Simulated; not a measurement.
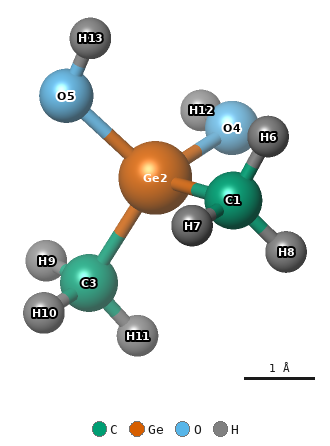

Fig. 1: The structure as given in the input (ball-and-stick view, seen at a tilt; atoms are numbered from 1 in the order of the input). Sticks mark near contacts. Bond lengths as drawn: C–Ge 1.94 Å, C–H 1.09 Å, Ge–O 1.79 Å and H–O 0.96 Å.

## Molecular dynamics of C$_{2}$H$_{8}$GeO$_{2}$ (part 1 of 2)

The run: molecular dynamics of C$_{2}$H$_{8}$GeO$_{2}$, SMILES [CH3][Ge]([CH3])([OH])[OH]. Method and program: UKS revPBE-d3bj/def2-SVP.

The geometry comes from this level: PBE0-D4/def2-TZVP. Figures and captions count atoms from 1; the log counts them from 0 in places.

**Input file**
```yaml
crystal:
  periodic: [false, false, false]
  atoms:
    - {symbol: C, position_ang: [-1.273547, 0.575647, -1.128154]}
    - {symbol: Ge, position_ang: [-0.032524, 0.098182, 0.279603]}
    - {symbol: C, position_ang: [1.439492, -1.064747, -0.200562]}
    - {symbol: O, position_ang: [-1.070091, -0.628797, 1.537087]}
    - {symbol: O, position_ang: [0.766394, 1.534653, 0.975705]}
    - {symbol: H, position_ang: [-2.065962, 1.206799, -0.723518]}
    - {symbol: H, position_ang: [-0.758027, 1.116811, -1.922438]}
    - {symbol: H, position_ang: [-1.728913, -0.322791, -1.547274]}
    - {symbol: H, position_ang: [2.076789, -1.231806, 0.668833]}
    - {symbol: H, position_ang: [2.041063, -0.603921, -0.985323]}
    - {symbol: H, position_ang: [1.064786, -2.024911, -0.557034]}
    - {symbol: H, position_ang: [-0.577241, -0.875951, 2.322632]}
    - {symbol: H, position_ang: [0.138280, 2.186136, 1.295244]}
basis:
  gaussian: {orbitals: def2-SVP}
magnetization: {spin_polarized: true, initial_magnetization: 0}
hamiltonian: {xc: {name: revPBE}, dispersion: d3bj}
md: {timestep: 1 fs, n_steps: 20, ensemble: nvt_nose_hoover, temperature: 500, initial_velocities: maxwell_boltzmann, seed: 922}
```

Run on 4 threads of Intel Xeon, 15 GiB of memory available, shared host.

Run as:
```bash
dft run in.yaml --threads 4 --pin off --events-out ev --progress --plain --max-ram 11315MiB
```

**The program's output**
```
Functional definition: revPBE
  name "revPBE"
  cite "Zhang & Yang, Phys. Rev. Lett. 80, 890 (1998) doi:10.1103/PhysRevLett.80.890"
  cite "Perdew, Burke & Ernzerhof, Phys. Rev. Lett. 77, 3865 (1996) doi:10.1103/PhysRevLett.77.3865"
  parameter kappa = 1.245
  parameter beta = 0.06672455060314922
  exchange = pbe_x(kappa = kappa, mu = beta*pi^2/3)
  correlation = pbe_c(beta = beta)
1417 factors; their error is unknown
mean field evaluation 1: about -62780.3901 eV, gradient 7.1e1 eV
mean field evaluation 2: about -62743.1493 eV, gradient 1.2e2 eV
mean field evaluation 4: about -62800.1676 eV, gradient 6.4e0 eV
mean field evaluation 8: about -62800.3528 eV, gradient 4.3e-2 eV
mean field evaluation 16: about -62800.2892 eV, gradient 4.7e-5 eV
mean field -62800.28915196 eV, -2307.8680587696 hartree, gradient 4.7e-5 eV, S^2 0.000000; 0 other end points of the search recorded, 0 dependent functions left out
the calculation of the forces begins
reference -62800.28919810 eV, -2307.8680604652 hartree; 34, 34 occupied and 94, 94 virtual orbitals, 1417 factors
md step     0: t =     0.00 fs  T =   500.0 K  F+E_penalty+E_count = -62800.89152461 eV  E_kin = 0.710930 eV  conserved = -62800.18059461 eV  (29 SCF iters)
these checks for a lower state are left out or cut short: starts, cluster_reference, orbital_swaps, neighbouring_geometries, increment
1417 factors; their error is unknown
mean field -62800.21357960 eV, -2307.8652815368 hartree, gradient 1.1e-5 eV, S^2 0.000000; 0 other end points of the search recorded, 0 dependent functions left out
[... from here on the field's lines of each further geometry are left out, up to the last ...]
md step     1: t =     1.00 fs  T =   454.4 K  F+E_penalty+E_count = -62800.81951531 eV  E_kin = 0.646160 eV  conserved = -62800.17335651 eV  (31 SCF iters, 3 dispersion substeps)
md step     2: t =     2.00 fs  T =   409.2 K  F+E_penalty+E_count = -62800.75181925 eV  E_kin = 0.581811 eV  conserved = -62800.17002249 eV  (32 SCF iters, 3 dispersion substeps)
md step     3: t =     3.00 fs  T =   391.0 K  F+E_penalty+E_count = -62800.73305296 eV  E_kin = 0.555897 eV  conserved = -62800.17720147 eV  (31 SCF iters, 3 dispersion substeps)
md step     4: t =     4.00 fs  T =   349.6 K  F+E_penalty+E_count = -62800.67294386 eV  E_kin = 0.497096 eV  conserved = -62800.17594597 eV  (32 SCF iters, 3 dispersion substeps)
md step     5: t =     5.00 fs  T =   286.4 K  F+E_penalty+E_count = -62800.57793032 eV  E_kin = 0.407194 eV  conserved = -62800.17090595 eV  (32 SCF iters, 3 dispersion substeps)
md step     6: t =     6.00 fs  T =   244.7 K  F+E_penalty+E_count = -62800.51748928 eV  E_kin = 0.347998 eV  conserved = -62800.16975298 eV  (32 SCF iters, 3 dispersion substeps)
md step     7: t =     7.00 fs  T =   238.6 K  F+E_penalty+E_count = -62800.51102466 eV  E_kin = 0.339229 eV  conserved = -62800.17217721 eV  (32 SCF iters, 3 dispersion substeps)
md step     8: t =     8.00 fs  T =   244.6 K  F+E_penalty+E_count = -62800.52279165 eV  E_kin = 0.347768 eV  conserved = -62800.17555916 eV  (32 SCF iters, 3 dispersion substeps)
md step     9: t =     9.00 fs  T =   231.5 K  F+E_penalty+E_count = -62800.50445713 eV  E_kin = 0.329199 eV  conserved = -62800.17598188 eV  (32 SCF iters, 3 dispersion substeps)
md step    10: t =    10.00 fs  T =   206.5 K  F+E_penalty+E_count = -62800.46224173 eV  E_kin = 0.293595 eV  conserved = -62800.16957562 eV  (30 SCF iters, 3 dispersion substeps)
md step    11: t =    11.00 fs  T =   221.3 K  F+E_penalty+E_count = -62800.48419859 eV  E_kin = 0.314641 eV  conserved = -62800.17072453 eV  (32 SCF iters, 3 dispersion substeps)
md step    12: t =    12.00 fs  T =   264.8 K  F+E_penalty+E_count = -62800.55317909 eV  E_kin = 0.376568 eV  conserved = -62800.17808558 eV  (31 SCF iters, 3 dispersion substeps)
md step    13: t =    13.00 fs  T =   275.3 K  F+E_penalty+E_count = -62800.56609510 eV  E_kin = 0.391472 eV  conserved = -62800.17647752 eV  (32 SCF iters, 3 dispersion substeps)
md step    14: t =    14.00 fs  T =   255.4 K  F+E_penalty+E_count = -62800.53273017 eV  E_kin = 0.363080 eV  conserved = -62800.17191090 eV  (33 SCF iters, 3 dispersion substeps)
md step    15: t =    15.00 fs  T =   247.2 K  F+E_penalty+E_count = -62800.51853543 eV  E_kin = 0.351422 eV  conserved = -62800.16979461 eV  (33 SCF iters, 3 dispersion substeps)
md step    16: t =    16.00 fs  T =   272.6 K  F+E_penalty+E_count = -62800.55590924 eV  E_kin = 0.387610 eV  conserved = -62800.17145464 eV  (33 SCF iters, 3 dispersion substeps)
md step    17: t =    17.00 fs  T =   312.9 K  F+E_penalty+E_count = -62800.61765330 eV  E_kin = 0.444932 eV  conserved = -62800.17644750 eV  (32 SCF iters, 3 dispersion substeps)
md step    18: t =    18.00 fs  T =   324.4 K  F+E_penalty+E_count = -62800.63441450 eV  E_kin = 0.461315 eV  conserved = -62800.17748328 eV  (32 SCF iters, 3 dispersion substeps)
md step    19: t =    19.00 fs  T =   310.3 K  F+E_penalty+E_count = -62800.60560299 eV  E_kin = 0.441258 eV  conserved = -62800.16941620 eV  (32 SCF iters, 3 dispersion substeps)
the calculation of the forces begins
reference -62800.03550051 eV, -2307.8587372508 hartree; 34, 34 occupied and 94, 94 virtual orbitals, 1417 factors
1417 factors; their error is unknown
mean field evaluation 192: about -62800.0355 eV, gradient 8.8e-4 eV
mean field -62800.03545388 eV, -2307.8587355371 hartree, gradient 1.1e-5 eV, S^2 0.000000; 1 other end points of the search recorded, 0 dependent functions left out
the calculation of the forces begins
reference -62800.03550051 eV, -2307.8587372508 hartree; 34, 34 occupied and 94, 94 virtual orbitals, 1417 factors
md step    20: t =    20.00 fs  T =   331.5 K  F+E_penalty+E_count = -62800.63719480 eV  E_kin = 0.471340 eV  conserved = -62800.17165726 eV  (31 SCF iters, 3 dispersion substeps)
```

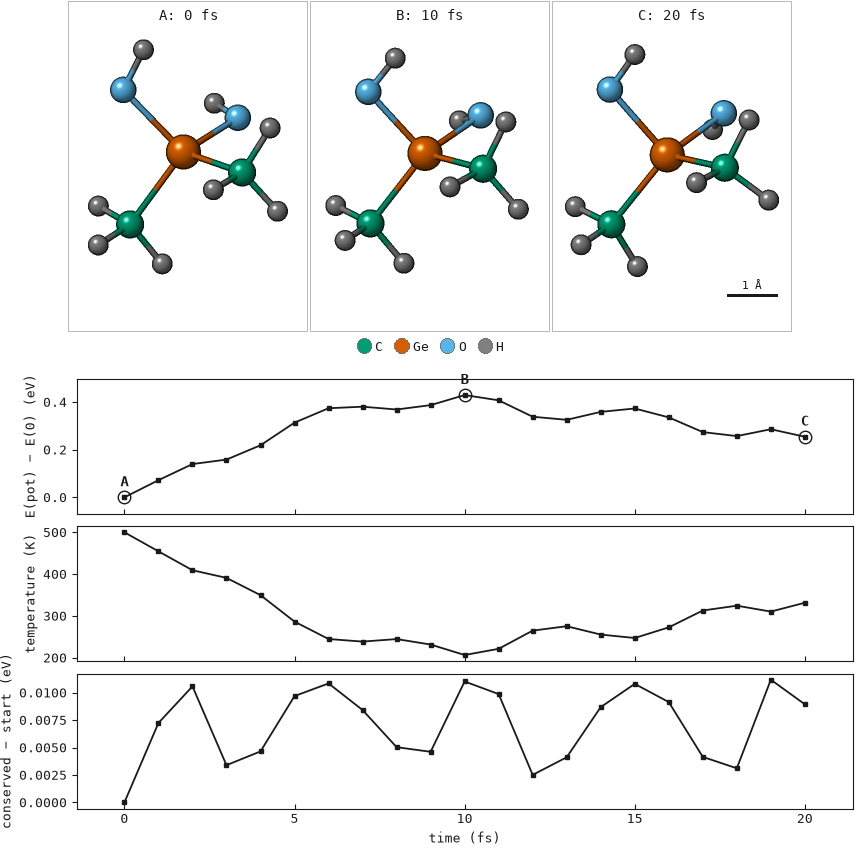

Fig. 2: Frames of the molecular dynamics (ball-and-stick, seen at a tilt) above the curves, on which the letters mark them. The trajectory kept here has 21 frames over 20 fs. The temperature starts at 500 K, ranges from 206 to 500 K and averages 275 K over the second half. The potential energy ends 0.254 eV above its first value. The conserved quantity stays within 0.011 eV. After an unweighted best fit of the last frame on the first, the root-mean-square displacement is 0.21 Å, and H12 has moved furthest (0.47 Å).

```
Total energy: -62800.63724144 eV, -2307.8808508220 hartree
Atom 0 at    -1.276112     0.651314    -1.050936 Å, force    -0.827510    -0.088338    -0.615084 eV/Å
Atom 1 at    -0.014043     0.059221     0.257258 Å, force    -0.570938     0.406940     1.285947 eV/Å
Atom 2 at     1.495971    -1.048341    -0.175251 Å, force    -0.134288    -1.396714     0.583148 eV/Å
Atom 3 at    -1.129979    -0.548962     1.589112 Å, force     0.626826    -0.682307    -0.245875 eV/Å
Atom 4 at     0.706756     1.568756     0.949461 Å, force     2.273254    -1.621103    -0.713808 eV/Å
Atom 5 at    -2.006044     1.308567    -0.556727 Å, force     0.001822     0.369628     0.384963 eV/Å
Atom 6 at    -0.789123     1.244445    -1.839185 Å, force     0.018796    -0.066725    -0.348667 eV/Å
Atom 7 at    -1.938341    -0.147359    -1.449437 Å, force     0.426848    -0.098462    -0.266744 eV/Å
Atom 8 at     2.212573    -1.156023     0.647644 Å, force     0.032350     0.172610     0.589793 eV/Å
Atom 9 at     2.064822    -0.603176    -0.957962 Å, force     0.657082     0.760603    -1.307509 eV/Å
Atom 10 at     1.265880    -2.090706    -0.486221 Å, force    -0.291221     0.184048    -0.058775 eV/Å
Atom 11 at    -0.705878    -1.340840     1.992967 Å, force    -0.250702     0.391797     0.006132 eV/Å
Atom 12 at     0.009941     2.137239     1.179204 Å, force    -1.962318     1.668024     0.706479 eV/Å
Dipole moment:     0.045457    -0.285849    -0.274507 e Å
```

**Trajectory as extended XYZ (Å, eV, eV/Å), 21 frames, from step=0 to step=20**
```
13
Properties=species:S:1:pos:R:3:forces:R:3 step=0 time_fs=0.0 energy=-62800.89152 temperature=500.0
C    -1.2735    0.5756   -1.1282    0.1450  -0.0827   0.1205
Ge   -0.0325    0.0982    0.2796    0.0284  -0.0811  -0.2268
C     1.4395   -1.0647   -0.2006   -0.1627   0.1286   0.0072
O    -1.0701   -0.6288    1.5371   -0.8976  -0.1221  -0.1189
O     0.7664    1.5347    0.9757    0.9086   0.0877   0.0282
H    -2.0660    1.2068   -0.7235   -0.4148   0.3272   0.2070
H    -0.7580    1.1168   -1.9224    0.2669   0.2774  -0.4160
H    -1.7289   -0.3228   -1.5473   -0.2421  -0.4664  -0.2289
H     2.0768   -1.2318    0.6688    0.3359  -0.0883   0.4507
H     2.0411   -0.6039   -0.9853    0.3209   0.2333  -0.4158
H     1.0648   -2.0249   -0.5570   -0.1926  -0.5000  -0.1907
H    -0.5772   -0.8760    2.3226    0.4330  -0.1812   0.5692
H     0.1383    2.1861    1.2952   -0.5289   0.4675   0.2143
13
Properties=species:S:1:pos:R:3:forces:R:3 step=1 time_fs=1.0 energy=-62800.81952 temperature=454.4
C    -1.2737    0.5766   -1.1158    0.2995   0.4048   0.0091
Ge   -0.0312    0.0978    0.2778    0.0240  -0.3397  -0.1504
C     1.4412   -1.0654   -0.1939    0.3920   0.8249  -0.5148
O    -1.0728   -0.6220    1.5369   -0.6786  -0.2391   0.2546
O     0.7586    1.5289    0.9715    2.2319  -1.0038  -0.5081
H    -2.0526    1.2291   -0.7001   -0.2951   0.1130   0.0344
H    -0.7406    1.1070   -1.9133    0.1630   0.2814  -0.2622
H    -1.7079   -0.3138   -1.5520   -0.5037  -0.6845  -0.2600
H     2.0858   -1.2206    0.6789    0.2496  -0.1005   0.2290
H     2.0318   -0.5751   -1.0099   -0.1033  -0.2164   0.3094
H     1.0562   -2.0087   -0.5611   -0.2047  -0.7819  -0.2375
H    -0.5657   -0.9093    2.3096    0.2061  -0.0800   0.2288
H     0.1346    2.1474    1.2691   -1.7805   1.8217   0.8676
13
Properties=species:S:1:pos:R:3:forces:R:3 step=2 time_fs=2.0 energy=-62800.75182 temperature=409.2
C    -1.2736    0.5780   -1.1035    0.3126   0.7363  -0.2699
Ge   -0.0298    0.0974    0.2761   -0.0047  -0.6106  -0.0675
C     1.4431   -1.0654   -0.1876    0.7589   1.1423  -0.8861
O    -1.0759   -0.6153    1.5370   -0.3352  -0.4631   0.7691
O     0.7522    1.5226    0.9669    2.5343  -0.9470  -0.4786
H    -2.0421    1.2524   -0.6764   -0.1150  -0.1568  -0.1733
H    -0.7216    1.0999   -1.9066   -0.0082   0.2246  -0.0280
H    -1.6917   -0.3113   -1.5591   -0.6212  -0.6309  -0.1769
H     2.0973   -1.2103    0.6912    0.0881  -0.1026  -0.0742
H     2.0216   -0.5484   -1.0314   -0.3721  -0.5783   0.8618
H     1.0457   -1.9999   -0.5674   -0.1086  -0.7834  -0.1807
H    -0.5522   -0.9435    2.2988   -0.1416   0.1264  -0.2582
H     0.1140    2.1261    1.2512   -1.9873   2.0430   0.9625
13
Properties=species:S:1:pos:R:3:forces:R:3 step=3 time_fs=3.0 energy=-62800.73305 temperature=391.0
C    -1.2733    0.5799   -1.0914    0.2265   0.7967  -0.6902
Ge   -0.0285    0.0969    0.2743   -0.0720  -0.8865   0.0249
C     1.4457   -1.0645   -0.1821    0.8495   1.0560  -1.1166
O    -1.0792   -0.6088    1.5374   -0.0328  -0.6876   1.1522
O     0.7473    1.5157    0.9621    1.4980   0.4108   0.1539
H    -2.0327    1.2743   -0.6544    0.0394  -0.4006  -0.3588
H    -0.7027    1.0949   -1.9002   -0.1944   0.1533   0.2023
H    -1.6814   -0.3148   -1.5680   -0.5989  -0.3203   0.0241
H     2.1096   -1.2010    0.7028   -0.0840  -0.1066  -0.3628
H     2.0079   -0.5272   -1.0447   -0.4538  -0.7906   1.1553
H     1.0342   -1.9987   -0.5754    0.0883  -0.5247  -0.0193
H    -0.5401   -0.9764    2.2855   -0.4381   0.3327  -0.6217
H     0.0743    2.1243    1.2425   -0.8279   0.9674   0.4567
13
Properties=species:S:1:pos:R:3:forces:R:3 step=4 time_fs=4.0 energy=-62800.67294 temperature=349.6
C    -1.2728    0.5824   -1.0798    0.1126   0.6290  -1.1555
Ge   -0.0271    0.0963    0.2725   -0.1710  -1.1540   0.1299
C     1.4490   -1.0628   -0.1774    0.6866   0.7000  -1.2146
O    -1.0825   -0.6028    1.5386    0.1278  -0.8145   1.2652
O     0.7433    1.5090    0.9573    0.1801   1.9442   0.8443
H    -2.0229    1.2923   -0.6358    0.1144  -0.5580  -0.4805
H    -0.6856    1.0914   -1.8919   -0.3467   0.1043   0.3607
H    -1.6768   -0.3214   -1.5767   -0.4968   0.1073   0.2799
H     2.1211   -1.1927    0.7110   -0.2113  -0.1172  -0.5608
H     1.9898   -0.5136   -1.0470   -0.3669  -0.8383   1.1792
H     1.0235   -2.0024   -0.5836    0.3245  -0.1452   0.1915
H    -0.5321   -1.0061    2.2663   -0.5756   0.4436  -0.7249
H     0.0267    2.1318    1.2382    0.6223  -0.3013  -0.1144
13
Properties=species:S:1:pos:R:3:forces:R:3 step=5 time_fs=5.0 energy=-62800.57793 temperature=286.4
C    -1.2722    0.5855   -1.0692    0.0295   0.3436  -1.5566
Ge   -0.0258    0.0955    0.2707   -0.2811  -1.3999   0.2470
C     1.4528   -1.0605   -0.1737    0.3263   0.2230  -1.1462
O    -1.0857   -0.5973    1.5406    0.1108  -0.7849   1.0893
O     0.7394    1.5035    0.9531   -0.6679   2.9461   1.2763
H    -2.0120    1.3050   -0.6218    0.0907  -0.5992  -0.5177
H    -0.6719    1.0889   -1.8801   -0.4327   0.0981   0.4089
H    -1.6771   -0.3270   -1.5826   -0.3807   0.4924   0.5065
H     2.1305   -1.1856    0.7137   -0.2612  -0.1341  -0.6273
H     1.9682   -0.5079   -1.0380   -0.1315  -0.7134   0.9312
H     1.0159   -2.0076   -0.5900    0.5276   0.1997   0.3807
H    -0.5297   -1.0316    2.2401   -0.5160   0.4015  -0.5491
H    -0.0150    2.1365    1.2328    1.5861  -1.0730  -0.4431
```

The run behind this (13 atoms in its input) took 26 s of wall time on 4 threads of Intel Xeon 6975P-C. The machine was shared, and the program was a development build.
